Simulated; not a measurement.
# Cu2GeTe3: unfolded bands

Aim: the bands of Cu2GeTe3 unfolded onto the small cell's zone, to see what the superstructure does to them. Spin–orbit coupling is left out of the bands unless a step names it.

Program: an electronic-structure code. Level of theory: DFT, LDA, plane-wave PAW, default files, scalar-relativistic. Results are calculated unless marked as measured.

### Step 1. Starting point

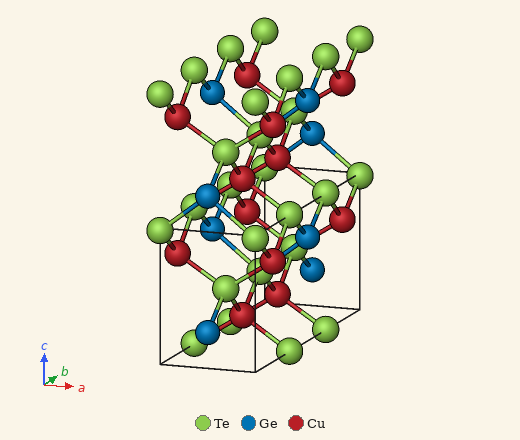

The cell as given, slightly off an axis (tellurium green, germanium blue, copper red). 1×1×2 cells are drawn. This picture shows the conventional cell, with its axes. Some periodic images of atoms are drawn too.

### Step 2. Unfolding onto the small cell

The supercell folds the bands of 3 small cells together. Projecting each state on the small cell's wave vectors undoes that and gives the initial-state part of what angle-resolved photoemission maps, without matrix elements.

Contents of input.yaml:

```yaml
crystal:
  lattice:
    - [-2.14839189, 6.32257927, 2.95852069]
    - [2.14839189, -6.32257927, 2.95852069]
    - [2.14839189, 6.32257927, -2.95852069]
  atoms:
    - { symbol: Te, position: [0.98131287, 0.98131287, 0.0] }
    - { symbol: Te, position: [0.67777086, 0.00506262, 0.67270824] }
    - { symbol: Te, position: [0.33235438, 0.00506262, 0.32729176] }
    - { symbol: Ge, position: [0.26214694, 0.76214694, 0.5] }
    - { symbol: Cu, position: [0.56887633, 0.73670748, 0.83216885] }
    - { symbol: Cu, position: [0.90453863, 0.73670748, 0.16783115] }
kpoints:
  mp_grid: { grid: [10, 10, 10] }
  band_path:
    path:
      - [[0.0, 0.0, 0.0], [0.5, -0.5, 0.5], [0.278865, -0.278865, 0.721135]]
      - [[-0.278865, 0.278865, 0.278865], [0.0, 0.0, 0.0], [0.304739, 0.304739, -0.304739]]
      - [[0.695261, -0.304739, 0.304739], [0.5, -0.5, 0.5]]
      - [[0.0, 0.0, 0.0], [0.0, 0.5, 0.0], [0.25, 0.25, 0.25], [0.5, 0.0, 0.0], [0.0, 0.0, 0.0]]
    npoints: 5
scf:
  occupations: { method: fermi_dirac, width: 0.05 }
  n_extra_bands: 10
hamiltonian:
  xc: lda
  pseudopotentials: { kind: paw }
output:
  forces: true
  stress: true
  dos:
    projected: true
    de: 0.05
    e_range: [-30, 12]
    nscf_kmesh: { grid: [14, 14, 14] }
  fatbands: true
  eigenstates:
    kpoints:
      - [0.0, 0.0, 0.0]
      - [0.04189567, -0.04189567, 0.08379133]
      - [0.08379133, -0.08379133, 0.16758267]
      - [0.125687, -0.125687, 0.251374]
      - [0.16758267, -0.16758267, 0.33516533]
      - [0.20947833, -0.20947833, 0.41895667]
      # [... 46 more points ...]
      - [0.336744, -0.336744, -0.075092]
      - [0.419746, -0.419746, -0.034798]
    e_range: [-9.0, 4.0]
    unfold: { supercell_matrix: [[2, -1, -1], [-1, 2, 0], [1, -2, 1]] }
```

On the command line:

```console
> dft run input.yaml --threads 2 --pin off --max-ram 6144MiB --backend cpu --events-out ev --progress --plain --runs-dir out
```

Numbers of over 12 decimals in the logs are rounded to 6 here.

What it wrote:

```text
basis.fft_grid_basis auto: the FFT boxes are laid along the combinations [[1, 1, 0], [0, 1, 1], [0, 0, 1]] of the cell's own vectors, 5.917, 4.297 and 7.304 Å long. The dense box has 40×30×50 points. Along the cell's own vectors, as sized, it would have 50×50×50, 2.08 times as many. Of the 4 symmetry operations that the crystal satisfies within crystal.symmetry.tolerance (time reversal apart; of a slab, those that ke [...]
scf.n_extra_bands = 10 over 50 filled bands (N_el = 100.0): the run solves 60 bands
Engine: dft, aarch64-unknown-linux-gnu
Pseudopotentials: kind: paw
Pseudopotential: Te, paw, valence charge 16, recommended cutoff 420 eV (normal), Te.paw
Pseudopotential: Ge, paw, valence charge 14, recommended cutoff 420 eV (normal), Ge.paw
Pseudopotential: Cu, paw, valence charge 19, recommended cutoff 420 eV (normal), Cu.paw
Functional definition: SPW92
  exchange = slater_x
  correlation = pw_c
Crystal: 6 atoms, lattice volume = 160.747 Å³
Basis set: ecut = 420 eV, 3127 PW (Γ), FFT grids on a1+a2, a2+a3, a3
Bands: 60, of which v1, the nominal top of the filled ones, is band 50 counted from 1 (49 counted from 0)
Symmetry: 4 space group operations
Space group: Imm2 (ITA 44), of the structure as read, at distance tolerance 5.4e-5 Å
k-points: 171 of 1000 (time reversal used)
Non-local potential: Te, projectors of the file, l = 0: 2, l = 1: 2, l = 2: 2, l = 3: 2
Non-local potential: Ge, projectors of the file, l = 0: 2, l = 1: 2, l = 2: 3, l = 3: 1
Non-local potential: Cu, projectors of the file, l = 0: 3, l = 1: 2, l = 2: 3, l = 3: 1
PAW form: soft (Blöchl's): semilocal exchange-correlation on the pseudo side does not see the compensation charge
PAW frozen core: Te, regenerated for the run's functional, and the local potential with it (the file was generated under x = pbe(κ = 0.804, μ = 0.219515), c = pbe(β = 0.066725))
PAW frozen core: Ge, regenerated for the run's functional, and the local potential with it (the file was generated under x = pbe(κ = 0.804, μ = 0.219515), c = pbe(β = 0.066725))
PAW frozen core: Cu, regenerated for the run's functional, and the local potential with it (the file was generated under x = pbe(κ = 0.804, μ = 0.219515), c = pbe(β = 0.066725))
PAW one-centre angular grid: Te, 590 points (default); XC on 64 Gauss nodes
PAW one-centre angular grid: Ge, 590 points (default); XC on 64 Gauss nodes
PAW one-centre angular grid: Cu, 590 points (default); XC on 64 Gauss nodes
Initial density: superposition of atomic densities (neutral atoms: chi_scale 0, normalization atom), corrected by the library's trained network
Initial wavefunctions: pseudopotential atomic-orbital guess
Functional: x = slater, c = lda
SCF iter   1: F=—  HF=-37808.951194 eV  |F-HF|=—  |Δ(HF+E_count)|=         —  Δρ=1.02e-2  dr2=8.15e-2  ethr=1.77e-3  ⟨swp⟩=6.4  Hψ=39096  notcnv=0  defer=175
preconditioner: auto → LDOS  [metal: Δε(μ)=0.021 eV  Ē_g=8.139 eV  σ=0.050 eV  W_gap=0.11  n_scr=38 (ndim 8)  ℏωp=19.4 eV  f_vac=0.115  D(μ)=1.16/eV (n_scr^D=2)  β→1.0]
SCF iter   2: F=—  HF=-37808.991043 eV  |F-HF|=—  |Δ(HF+E_count)|=   3.98e-2  Δρ=1.57e-2  dr2=2.31e-1  ethr=8.15e-5  ⟨swp⟩=2.0  Hψ=21533  notcnv=0  defer=526
SCF iter   3: F=—  HF=-37808.936126 eV  |F-HF|=—  |Δ(HF+E_count)|=   5.49e-2  Δρ=4.02e-3  dr2=1.62e-2  ethr=8.15e-5  ⟨swp⟩=2.0  Hψ=19468  notcnv=0  defer=526
SCF iter   4: F=—  HF=-37808.933045 eV  |F-HF|=—  |Δ(HF+E_count)|=   3.08e-3  Δρ=9.61e-4  dr2=9.97e-4  ethr=1.62e-5  ⟨swp⟩=2.0  Hψ=13822  notcnv=0  defer=522
SCF iter   5: F=—  HF=-37808.932820 eV  |F-HF|=—  |Δ(HF+E_count)|=   2.25e-4  Δρ=2.10e-4  dr2=4.84e-5  ethr=9.97e-7  ⟨swp⟩=2.0  Hψ=14347  notcnv=0  defer=522
SCF iter   6: F=—  HF=-37808.932809 eV  |F-HF|=—  |Δ(HF+E_count)|=   1.06e-5  Δρ=2.83e-5  dr2=1.25e-6  ethr=4.84e-8  ⟨swp⟩=3.0  Hψ=18766  notcnv=0  defer=522
SCF iter   7: F=-37808.932809 eV  HF=-37808.932809 eV  |F-HF|=2.37e-8  |Δ(HF+E_count)|=   1.99e-7  Δρ=5.98e-6  dr2=3.87e-8  ethr=1.00e-10  ⟨swp⟩=9.5  Hψ=54137  notcnv=0
SCF 1 converged in 7 iterations: F = -37808.932809 eV  dr2 = 3.87e-8
  greatest PAW one-centre occupation: 1.000 electrons in one spin orbital (limit 2), on the Cu atom at site 4 (counted from 0), in its partial waves of l = 0
NSCF: frozen V_eff on 49 k-points
NSCF: frozen V_eff on 428 k-points
[...]
SCF converged after 7 iterations
Free energy (F): -37808.932809 eV
Harris-Foulkes:  -37808.932809 eV  (|F-HF|=2.37e-8)
Internal energy: -37808.923409 eV  (E = F + TS)
E sigma→0 (E₀):  -37808.928109 eV
Entropy (-TS):   -0.009400 eV (-1.567 meV/atom)
Fermi energy:    8.589180 eV
--- Per-component energies (eV) ---
  E_band       = -1975.779979
  E_kinetic    = 1257.334696
  E_local      = -17997.496454  (includes V_loc(G=0)·N_el)
  E_nonlocal   = 305.608185
  E_hartree    = 8725.830703
  E_xc         = -622.301437
  E_vxc        = -607.438533  (∫ρ·V_xc dr)
  E_paw        = -18667.223678  (= ΣΔE_a)
  E_vpaw       = -2385.446492  (= ΣTr[D̂ρ^β])
  E_aug_tail   = 0.000124  (compensation charges beyond the density's cutoff)
  E_ewald      = -10815.519179
  E_core_change = 4.843630  (= ΣΔE_core)
  E_smearing   = -0.009400  (= −TS)
  E_closure    = 0.000000  (closes the sum)
  Σ components = -37808.932809   (vs F -37808.932809, Δ=0.00e0)
--- Forces (eV/Å), atoms counted from 1 ---
  atom   1  Te    -0.00000000     0.00000000    -0.14676110
  atom   2  Te     0.00000000     0.17508499     0.08368860
  atom   3  Te     0.00000000    -0.17508499     0.08368860
  atom   4  Ge    -0.00000000     0.00000000    -0.10828454
  atom   5  Cu     0.00000000     0.01314539     0.04383966
  atom   6  Cu     0.00000000    -0.01314539     0.04383966
  max |Σ_I F_I| component: 1.09e-5 eV/Å
--- Stress (GPa, compression-positive) ---
       -3.049055       0.000000      -0.000000
        0.000000      -2.911155       0.000000
       -0.000000       0.000000      -2.953863
  P = ⅓ Tr σ = -2.9714 GPa (-29.714 kbar)
--- Band table (eV; the first three rows and the last of 171) ---
  k-point 0: bands = [... 46 lower, 7.2798, 8.0280, 8.6446, 8.7606, 8.8409, 10.0827, 10.8966, 11.2699, ... 6 higher]
  k-point 1: bands = [... 46 lower, 7.0838, 7.8686, 8.4511, 8.5459, 8.9748, 10.3397, 10.9732, 11.4226, ... 6 higher]
  k-point 2: bands = [... 46 lower, 6.7326, 7.2989, 7.8236, 8.2360, 9.4512, 10.8474, 11.1230, 11.5246, ... 6 higher]
  k-point 170: bands = [... 46 lower, 6.7875, 7.5077, 7.8039, 8.5553, 8.6863, 9.8424, 10.8430, 11.2406, ... 6 higher]
```

Run time: 10 min. Hardware: 2 threads of Arm Neoverse N1, shared host; peak memory 1.9 GiB; 21 min of CPU time.

In the SCF lines HF is the Harris–Foulkes energy and dr2 the Hartree energy of the density residual, in eV; the loop may stop once dr2 is under the threshold and the program's other checks hold. Hψ counts applications of the Hamiltonian.

Numbers from this step:

```
free energy                                    : -37808.9328 eV
energy at zero smearing                        : -37808.9281 eV
smearing term TS                               : 0.009400 eV
Fermi energy                                   : 8.589 eV
symmetry operations                            : 4
pressure                                       : -2.971 GPa
zero of energy                                 : Fermi level
share of occupied states in no projected shell : 0.0084 of the occupied states in the window
DOS at the Fermi level                         : 0.9517 states/eV/cell
```

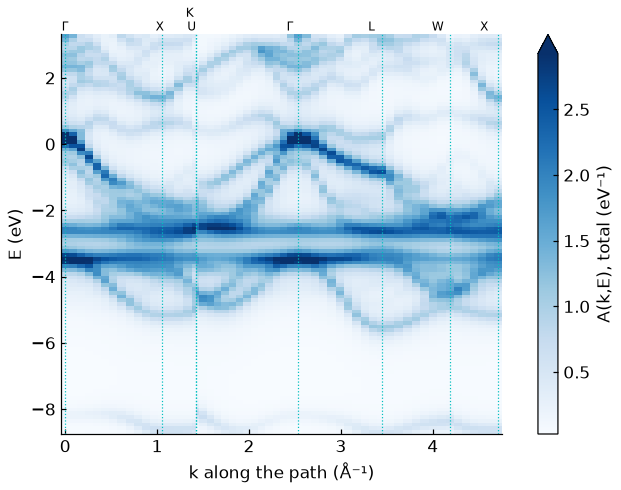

A(k,E), total over k along the path and E. Zero: Fermi level.

The electronic bands at the labelled points (eV, zero at the Fermi level; # counts the bands kept):

```tsv
point	#19	#20	#21	#22	#23	#24	#25	#26
Γ	-1.30	-0.56	0.06	0.18	0.26	1.50	2.31	2.69
X	-1.80	-1.08	-0.78	-0.03	0.10	1.26	2.26	2.66
F0	-2.20	-1.89	-1.58	-1.04	0.43	1.59	1.82	2.62
jump to Σ0	-2.20	-1.89	-1.58	-1.04	0.43	1.59	1.82	2.62
Γ	-1.30	-0.56	0.06	0.18	0.26	1.50	2.31	2.69
Λ0	-1.26	-1.06	-0.38	-0.37	-0.29	1.55	2.12	2.69
jump to G0	-1.26	-1.06	-0.38	-0.37	-0.29	1.55	2.12	2.69
X	-1.80	-1.08	-0.78	-0.03	0.10	1.26	2.26	2.66
jump to Γ	-1.30	-0.56	0.06	0.18	0.26	1.50	2.31	2.69
R	-2.16	-1.66	-0.83	-0.83	0.22	2.31	3.00	3.21
W	-1.92	-1.72	-1.26	-0.94	0.71	2.30	2.88	3.49
S	-1.45	-1.00	-0.68	-0.60	0.09	1.94	2.63	2.84
Γ	-1.30	-0.56	0.06	0.18	0.26	1.50	2.31	2.69
```

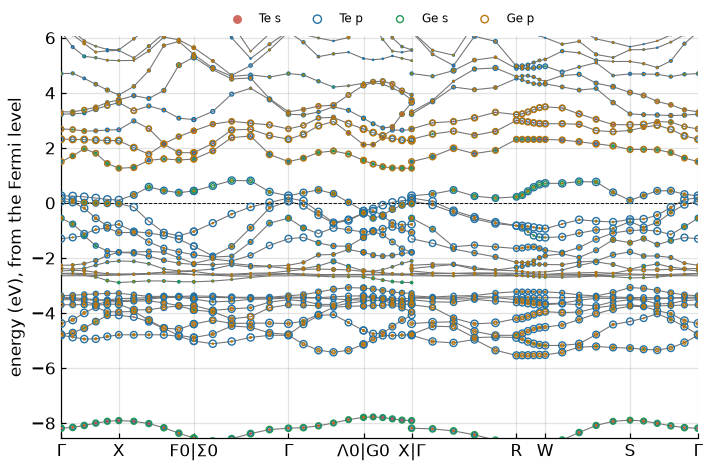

Electronic bands along the path; dots are coloured as in the legend, and their area grows with the weight.

Peaks of A(k,E) at the labelled points: for each region the eleven nearest the zero at most, each over 6 % of that point's highest, and the highest may be left out; weight and spread sum the levels within three half widths or 0.3 eV, so near peaks share levels. Peaks of the spectral function, the first 40 of 56 rows:

```tsv
point	weight on	E (eV)	A (1/eV)	weight near the peak	rms spread of levels (eV)
Γ	total	-3.47	3.298	2.3	0.097
Γ	total	-2.59	2.048	1.306	0.085
Γ	total	-0.53	1.134	1.332	0.296
Γ	total	0.17	3.626	2.535	0.08
Γ	total	1.51	0.968	0.477	0
Γ	total	2.33	1.397	1.146	0.184
Γ	total	2.67	1.231	1.801	0.392
Γ	total	3.25	1.66	1.452	0.268
X	total	-8.63	0.657	0.404	0
X	total	-5.15	0.936	0.548	0.089
X	total	-3.41	2.158	2.565	0.376
X	total	-2.61	2.497	2.219	0.211
X	total	-1.81	1.588	1.616	0.293
X	total	0.61	0.914	0.497	0
X	total	1.41	1.446	0.856	0
X	total	3.03	0.735	0.491	0.178
U	total	-4.99	1.252	0.963	0.176
U	total	-4.35	1.316	0.909	0.144
U	total	-3.41	1.893	1.194	0.096
U	total	-2.57	3.083	2.18	0.104
U	total	-1.95	1.319	1.86	0.328
U	total	-1.01	0.384	0.243	0.174
U	total	-0.69	0.388	0.243	0.174
U	total	0.41	0.527	0.289	0
U	total	1.89	0.831	0.747	0.207
U	total	2.27	0.663	0.747	0.207
U	total	3.25	0.442	0.23	0
K	total	-8.11	0.742	0.455	0
K	total	-4.49	1.792	1.363	0.149
K	total	-3.47	1.897	1.427	0.161
K	total	-2.51	2.407	2.161	0.243
K	total	-2.05	1.531	2.554	0.347
K	total	-1.79	1.473	1.515	0.266
K	total	-1.17	0.626	0.942	0.268
K	total	0.51	0.473	0.251	0
K	total	2.03	1.166	0.944	0.199
L	total	-5.53	1.148	0.685	0
L	total	-4.83	0.305	0.08	0.034
L	total	-3.43	2.028	1.609	0.148
L	total	-2.63	2.693	2.343	0.307
```

The DOS has structure finer than the step of the table below, so its rows give means over 2.5 eV, whole bins alone (the curve runs from -26.9 to 5.08 eV). Peaks (eV: height): total -25.43: 100, -3.42: 30.5, -2.62: 45.0; Cu 3d -3.42: 17.9, -2.62: 43.6; Te 5p -5.12: 3.85, -3.42: 11.6, -1.12: 2.78, 0.68: 2.97; Te 5s -11.72: 6.62; Ge 4p -11.72: 0.735, -3.73: 1.35, 1.98: 2.11, 2.58: 1.91.

* holds the states left over by the projection beside any projected weight of its own. DOS against E, zero at the Fermi level; means over each step; 7 of 10 lines; values in states/eV/cell:

```tsv
E (eV)	total	Cu 3d	Te 5p	Te 5s	Ge 4p	Ge 4s	Cu 4s
-25.0	4.00	0	0.00133	7.0e-4	2.7e-5	0	1.8e-5
-22.5	0	0	0	0	0	0	0
-20.0	0	0	0	0	0	0	0
-17.5	0	0	0	0	0	0	0
-15.0	0	0	0	0	0	0	0
-12.5	2.38	0.0362	0.0418	1.81	0.156	0.172	0.153
-10.0	0.0390	7.8e-4	0.00412	0.0237	0.00233	0.00753	4.2e-4
-7.5	0.785	0.0144	0.208	0.151	0.00874	0.379	0.0198
-5.0	3.20	0.523	1.87	0.0445	0.421	0.00853	0.316
-2.5	9.64	6.79	2.20	0.109	0.317	0.0480	0.0759
0.0	2.35	0.550	1.41	0.0371	0.0980	0.151	0.0221
2.5	2.81	0.0401	0.718	0.145	1.06	0.0133	0.275
```

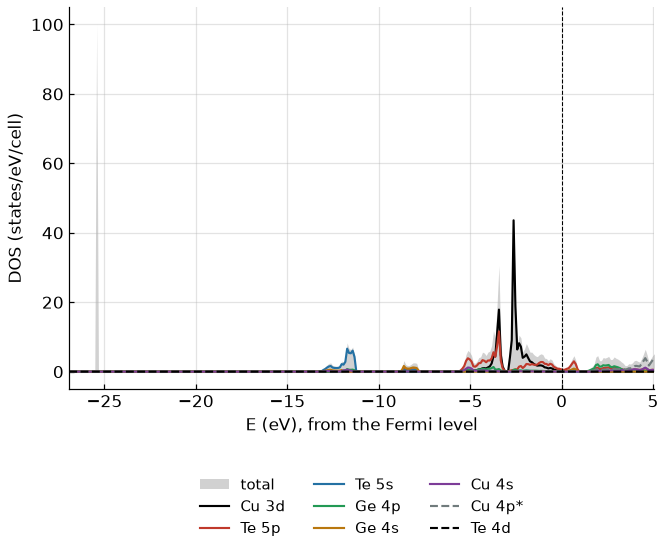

DOS against E.

Sums over each group's atoms; a table of it gives point samples, which can step over narrow peaks. Table of DOS of the group by E, zero at the Fermi level; 7 of 11 lines; values in states/eV:

```tsv
E (eV)	Cu5: Cu 3d	Te2: Te 5p	Te1: Te 5p	Te2: Te 5s	Ge4: Ge 4p	Ge4: Ge 4s	Te1: Te 5s
-15.0	0	0	0	0	0	0	0
-12.5	0.0160	0.0437	0.0337	0.517	0.0592	0.360	0.657
-10.0	0	0	0	0	0	0	0
-7.5	0	0	0	0	0	0	0
-5.0	0.310	2.14	0.997	0.0545	0.482	0.00483	0.0200
-2.5	14.3	0.330	0.298	0.0698	0.396	0.0549	0.0226
0.0	0.213	0.440	0.205	0.00908	0.0808	0.0544	0.0124
2.5	0.0578	0.677	0.483	0.155	1.86	0.0102	0.0454
```

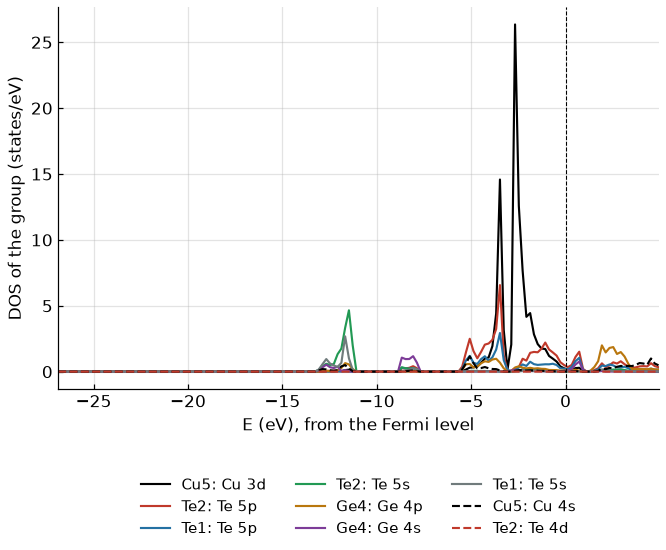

DOS of the group against E.

This run's widths, added to any smearing of the DOS itself: Gaussian 0.45 eV, Lorentzian 0.05 eV plus 0.08 an eV of depth. Intensity against binding energy, zero at the Fermi level; values in % of the maximum within 13 eV:

```tsv
binding energy (eV)	21.2 eV	150 eV	1253.6 eV	1486.7 eV	9251.7 eV
0	11.2	2.82	6.31	7.49	9.70
2	48.7	45.7	55.0	58.1	39.3
4	73.6	21.3	42.6	49.7	56.6
6	6.57	1.21	3.88	4.76	7.78
8	6.26	1.31	9.15	12.0	31.8
10	0.799	0.614	3.49	4.52	13.9
12	-	2.25	19.0	25.2	88.4
14	-	0.549	2.70	3.42	10.1
16	-	0.490	1.27	1.45	2.50
18	-	0.689	1.40	1.48	1.21
20	-	1.21	2.25	2.28	0.813
22	-	2.83	5.09	5.09	0.817
24	-	11.7	20.9	20.8	1.93
26	-	24.8	44.1	43.8	3.68
```

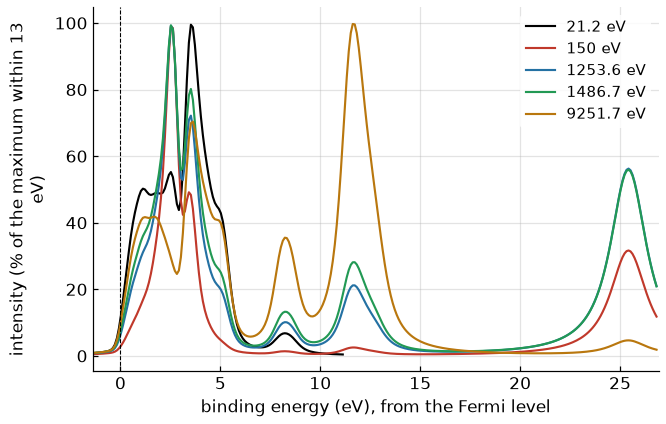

Intensity, plotted against binding energy.

Maxima picked by a test of local sharpness, so broad peaks and shoulders can be missing; peaks within 0.45 eV of a curve's cut are left out. Valence peaks, by row:

```tsv
photon energy (eV)	binding energy (eV)	height (% of the maximum within 13 eV)	main shell	its share (%)
21.2	8.25	6.796	Te 5p	93.91
21.2	3.55	100	Te 5p	78.23
21.2	2.5	55.27	Cu 3d	60.2
21.2	1.15	50.27	Te 5p	84.58
150	25.4	31.67	Ge 3d	99.94
150	3.45	49.39	Cu 3d	97.74
150	2.55	100	Cu 3d	99.47
1254	25.4	56.26	Ge 3d	99.84
1254	11.65	21.24	Te 5s	85.13
1254	8.25	10.14	Ge 4s	45.62
1254	3.5	72.47	Cu 3d	60.22
1254	2.55	100	Cu 3d	90.74
1487	25.4	55.93	Ge 3d	99.8
1487	11.65	28.21	Te 5s	86.38
1487	8.25	13.28	Ge 4s	46.18
1487	3.5	80.38	Cu 3d	52.57
1487	2.55	100	Cu 3d	87.85
9252	25.4	4.653	Ge 3d	93.83
9252	11.65	100	Te 5s	93.87
9252	8.25	35.59	Ge 4s	47.43
9252	3.6	70.7	Te 5p	87.17
9252	1.7	41.83	Te 5p	67.55
```

[end of part 1 of 2]

[Logs are printed without paths, hosts, clocks, repeated set-up lines and the standing remarks that a program may print on its own settings, such as how far it seeks lower states.]

[Hosts, paths, dates, database ids (printed as entryN), source tags and the programs' standing remarks are cut or masked in the printed files.]

[Maps of the electrostatic potential energy from the program leave out the sawtooth potential of an applied field or a dipole correction, so their vacuum need not be flat; work functions include it.]
